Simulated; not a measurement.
**Eu²⁺ in [Xe] 4f7: an all-electron calculation**

Wanted: eigenvalues, radial structure and energy terms of the europium ion Eu2+.

The numbers are computed with a radial shooting solver on a logarithmic mesh, Libxc functionals (scalar-relativistic Kohn-Sham, PW91, spin-polarised, spherical densities, finite nucleus; open shells are filled with parallel spins first), except any that are marked as measured or tabulated.

**1. Starting point**

| Property | Result |
| --- | --- |
| element | europium (Z = 63) |
| charge | +2 |
| electrons | 61 |
| configuration | [Xe] 4f7 |
| nuclear rms radius | 5.1115 fm |

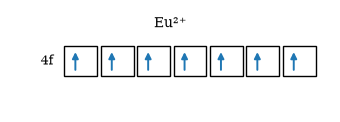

Occupation of the outer shells (arrows by Hund's rule).

In the logs a row gives level, spin channel, occupation and eigenvalue; Etot, Ekin, Encl (electron-nucleus), Eh (Hartree) and Exc are energies, all in hartree; err is the last residual, it the number of iterations.

**2. Self-consistent calculation**

The run's settings:

```text
Z 63
configuration [Xe] 4f7 6s0 5d0
relativity scalar-relativistic
functional pw91,pw91
spin polarised
nucleus finite rms 5.1115 fm
c 137.035999084
```

The log of the run:

```text
1s      1   1.0000       -1777.93044426
2s      1   1.0000        -292.34868375
2p      1   3.0000        -260.55912712
3s      1   1.0000         -64.71613328
3p      1   3.0000         -54.82005742
3d      1   5.0000         -41.57036752
4s      1   1.0000         -13.29837636
4p      1   3.0000         -10.04396080
4d      1   5.0000          -5.50847651
4f      1   7.0000          -0.65064389
5s      1   1.0000          -2.18184356
5p      1   3.0000          -1.40180769
6s      1   0.0000          -0.52745430
5d      1   0.0000          -0.51727734
1s      2   1.0000       -1777.93045770
2s      2   1.0000        -292.34720495
2p      2   3.0000        -260.55812688
3s      2   1.0000         -64.63201884
3p      2   3.0000         -54.73645290
3d      2   5.0000         -41.50603333
4s      2   1.0000         -13.09330516
4p      2   3.0000          -9.83941643
4d      2   5.0000          -5.30524178
4f      2   0.0000          -0.47600155
5s      2   1.0000          -2.06701661
5p      2   3.0000          -1.31569075
6s      2   0.0000          -0.50485831
5d      2   0.0000          -0.48058992
Etot -10844.246906170556
Ekin 11616.084697050333
Encl -26401.272926687496
Eh 4184.307772265893
Exc -243.36644879928608
err 8.7505711001484e-09
it 16
```

**3. Orbitals and density**

From the orbitals of this run (lengths in bohr):

| level | occupation | energy (eV) | <r> | outermost maximum (interpolated) | 90 % within | nodes |
| --- | --- | --- | --- | --- | --- | --- |
| 1s down | 1 | -48380 | 0.02232 | 0.0142 | 0.0403 | 0 |
| 1s up | 1 | -48380 | 0.02232 | 0.0142 | 0.0403 | 0 |
| 2s up | 1 | -7955.2 | 0.09512 | 0.0806 | 0.147 | 1 |
| 2s down | 1 | -7955.2 | 0.09511 | 0.0806 | 0.147 | 1 |
| 2p up | 3 | -7090.2 | 0.08389 | 0.0651 | 0.137 | 0 |
| 2p down | 3 | -7090.1 | 0.08388 | 0.0651 | 0.137 | 0 |
| 3s up | 1 | -1761.0 | 0.2497 | 0.229 | 0.366 | 2 |
| 3s down | 1 | -1758.7 | 0.2495 | 0.229 | 0.366 | 2 |
| 3p up | 3 | -1491.7 | 0.2481 | 0.224 | 0.371 | 1 |
| 3p down | 3 | -1489.5 | 0.2479 | 0.224 | 0.371 | 1 |
| 3d up | 5 | -1131.2 | 0.2261 | 0.184 | 0.352 | 0 |
| 3d down | 5 | -1129.4 | 0.2258 | 0.184 | 0.352 | 0 |
| 4s up | 1 | -361.87 | 0.5663 | 0.527 | 0.813 | 3 |
| 4s down | 1 | -356.29 | 0.5662 | 0.527 | 0.813 | 3 |
| 4p up | 3 | -273.31 | 0.5997 | 0.551 | 0.872 | 2 |
| 4p down | 3 | -267.74 | 0.5997 | 0.550 | 0.872 | 2 |
| 4d up | 5 | -149.89 | 0.6545 | 0.573 | 0.984 | 1 |
| 4d down | 5 | -144.36 | 0.6553 | 0.573 | 0.986 | 1 |
| 5s up | 1 | -59.371 | 1.371 | 1.23 | 1.98 | 4 |
| 5s down | 1 | -56.246 | 1.395 | 1.24 | 2.01 | 4 |
| 5p up | 3 | -38.145 | 1.604 | 1.40 | 2.35 | 3 |
| 5p down | 3 | -35.802 | 1.644 | 1.42 | 2.41 | 3 |
| 4f up | 7 | -17.705 | 0.9373 | 0.593 | 1.63 | 0 |
| 6s up | 0 | -14.353 | 3.491 | 3.20 | 4.95 | 5 |
| 5d up | 0 | -14.076 | 2.497 | 1.97 | 3.86 | 2 |
| 6s down | 0 | -13.738 | 3.525 | 3.27 | 4.99 | 5 |
| 5d down | 0 | -13.078 | 2.600 | 2.06 | 4.00 | 2 |
| 4f down | 0 | -12.953 | 1.025 | 0.596 | 1.85 | 0 |

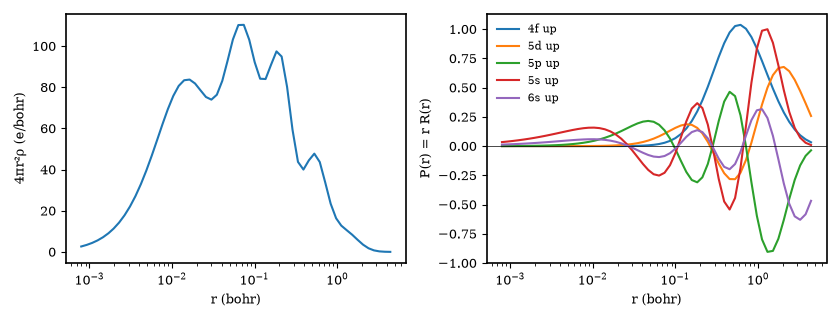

Radial density (left) and radial functions of outer levels (right).

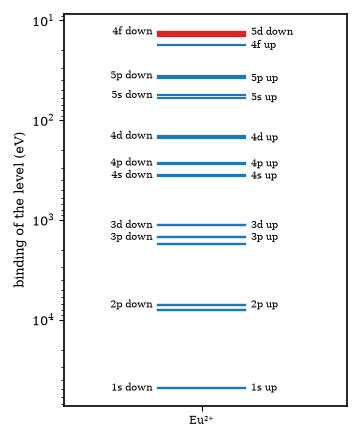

Level scheme on a logarithmic scale; filled levels blue, empty ones red.

Slater integrals of the outer shells (eV):

```
integral  shells   value
      F0  4f, 4f  27.352
      F2  4f, 4f  12.616
      F4  4f, 4f   7.842
      F6  4f, 4f   5.622
      F0  4f, 5p  18.080
      F2  4f, 5p   6.459
      G2  4f, 5p   3.668
      G4  4f, 5p   2.764
      F0  4f, 5s  20.332
      G3  4f, 5s   4.163
```

X-ray form factor f at sin θ/λ (1/Å): 0.05: 60.28, 0.15: 55.33, 0.25: 48.44, 0.4: 39.37, 0.6: 30.87, 1: 20.57, 1.5: 14.98.

**4. Results**

```
                        quantity                     value
                    total energy       -10844.2469 hartree
exchange-correlation share of it                    2.24 %
                            −T/E                    1.0712
          highest occupied level         4f up, -17.705 eV
    most extended occupied level  5p down, <r> = 1.64 bohr
 radius at density 0.001 e/bohr³                 3.48 bohr
    maxima of the radial density                         4
         ionisation energy, NIST      24.84 (semi-emp.) eV
```

5 principal shells are occupied and 4 maxima appear in the radial density; where shells overlap, one shows as a shoulder or not at all. −T/E is 1.071: with relativity the kinetic term as defined here no longer equals −E. Minus the highest eigenvalue, 17.705 eV, is 71 % of the tabulated ionisation energy (24.84 eV); the potential of a semilocal functional falls off too fast, so its top eigenvalue is too shallow. Open shells are spherical and high-spin; term and fine-structure splittings are not resolved. Spin-orbit splitting is averaged out at the scalar-relativistic level.

Cost: the run behind this took 0.28 s on one thread (processor not recorded).
